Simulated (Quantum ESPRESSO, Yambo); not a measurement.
Related calculations, starting from SrTiO3 (Tausonite).

Symmetry: Pm-3m, No. 221, cubic system. Conventional cell: a = 3.905 Å, b = 3.905 Å, c = 3.905 Å, α = 90.00°, β = 90.00°, γ = 90.00°. Nearest to Sr lie 12 O at 2.76 Å. Nearest to Ti lie 6 O at 1.95 Å. O has 2 Ti at 1.95 Å and 4 Sr at 2.76 Å nearest. Farther neighbours and most contacts between anions are not listed.

```xyz
5
Lattice="3.9053 0.0000 0.0000 0.0000 3.9053 0.0000 0.0000 0.0000 3.9053" Properties=species:S:1:pos:R:3 pbc="T T T"
Sr    1.9526    1.9526    1.9526
Ti    0.0000    0.0000    0.0000
O     1.9526    0.0000    0.0000
O     0.0000    1.9526    0.0000
O     0.0000    0.0000    1.9526
```

The cell and positions come from the Crystallography Open Database and are kept as given unless a step says otherwise.

G0W0 on PBE (4×4×4 mesh, Godby-Needs plasmon pole) with the bands raised and the other setting held. Program: Yambo 5.3.0.

| run | 1000 / bands | G0W0 gap (eV) |
| --- | --- | --- |
| 402 bands, screening to 163.3 eV | 2.488 | 3.424 |
| 293 bands, screening to 163.3 eV | 3.413 | 3.442 |
| 197 bands, screening to 163.3 eV | 5.076 | 3.462 |
| 67 bands, screening to 163.3 eV | 14.93 | 3.531 |
| 42 bands, screening to 163.3 eV | 23.81 | 3.607 |

**Question.** Fit the values against 1000 / bands by a straight line and predict the withheld run, 116 bands, screening to 163.3 eV (1000 / bands = 8.621). How good is the prediction?

Least squares: the means are x = 9.942 and y = 3.493 eV; Σ(x − x̄)(y − ȳ) = 2.77 and Σ(x − x̄)² = 339, so the slope is 0.008171.

G0W0: 3.412 +0.00817 x eV, with an r.m.s. residual of 0.006 eV. It predicts 3.482 eV; the run gave 3.492 eV, a miss of +0.010 eV, 5 % of the range of the series. The prediction is good.

With all rows in place the slope between neighbours lies between +0.0062 and +0.0195, so the series is no line and its intercept is not to be trusted; the two rows nearest to it give 3.375 eV.

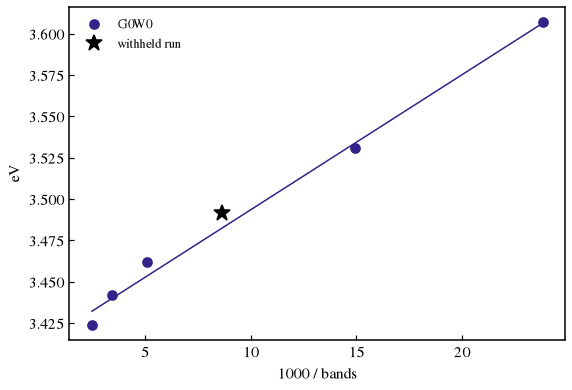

The fit and the withheld run.

Bands and cutoff are coupled, so one setting never gives the basis limit.

Limits: not at the basis limit; no spin-orbit coupling; coarse k mesh.

Measured cost of this study's runs, whether or not they are used above (PBE, SrTiO3, 5 atoms, cutoff 76 Ry), all on 8 MPI ranks of Arm Neoverse V2, shared host:

| program | run | k-mesh | bands | wall time |
| --- | --- | --- | --- | --- |
| Quantum ESPRESSO's pw.x | SCF | 6×6×6 | – | 9.9 s |
| Quantum ESPRESSO's pw.x | states at fixed density | 4×4×4 | 402 | 63 s |

Each time is that of one step. Some steps read the files of earlier runs, which need not all be listed here.

[Paths, hosts, dates, memory and timing lines, banners, echoed tables and standing remarks are left out of the program output.]

[Logs are printed without paths, hosts, clocks, repeated set-up lines and the standing remarks that a program may print on its own settings, such as how far it seeks lower states.]

[Runs of the session that timed out or met a known fault of the program may be left out.]

[Hosts, paths, dates, database ids (printed as entryN), source tags and the programs' standing remarks are cut or masked in the printed files.]

[This study's Quantum ESPRESSO runs used version 7.5.]
